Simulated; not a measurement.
# Mode Grüneisen parameters of AlAs

AlAs in the cubic space group F4̄3m, a = 5.636 Å. Phonons computed with LDA in Quantum ESPRESSO and phonopy by finite displacements in a 3 × 3 × 3 supercell (a plane-wave cutoff of 544 eV and 6 × 6 × 6 k-points for the unit cell).

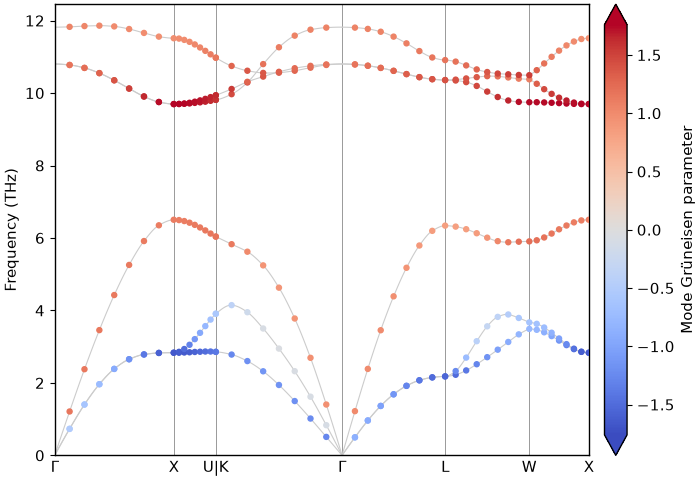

The Grüneisen parameter of a mode, −d ln ω / d ln V, tells how its frequency responds to a change of volume; here it comes from phonons at 98.5 and 101.5 % of the volume. Apart from Γ itself it runs on this path from −1.66 (at X, 2.83 THz) to 1.77 (at X, 9.70 THz). 33 % of the points are negative: these modes stiffen as the crystal expands, and where they dominate, at low temperature, they can make it contract on heating.

Measured cost of this study's runs, whether or not they are used above (LDA, AlAs, cutoff 40 Ry), on shared hosts:

| program | run | atoms | k-mesh | supercell | hardware | runs | wall time |
| --- | --- | --- | --- | --- | --- | --- | --- |
| Quantum ESPRESSO's pw.x | SCF | 2 | 6×6×6 | – | 4 MPI ranks of Arm Neoverse V2 | 1 | 1.6 s |
| Quantum ESPRESSO's pw.x | cell relaxation | 2 | 8×8×8 | – | 4 MPI ranks of Arm Neoverse V2 | 1 | 7.9 s |
| Quantum ESPRESSO's pw.x | SCF | 2 | 8×8×8 | – | 4 MPI ranks of Arm Neoverse V2 | 6 | 2.3 to 2.7 s each |
| Quantum ESPRESSO's ph.x | phonons by linear response | 2 | 8×8×8 | – | 4 MPI ranks of Arm Neoverse V2 | 6 | 21 to 24 s each |
| Quantum ESPRESSO's pw.x | SCF | 54 in the unit cell | 2×2×2 | 3×3×3 | 2 MPI ranks of Arm Neoverse V2 | 7 | 20 to 24 min each |

Each time is that of one step. Some steps read the files of earlier runs, which need not all be listed here.

[This study's Quantum ESPRESSO runs used version 7.5.]
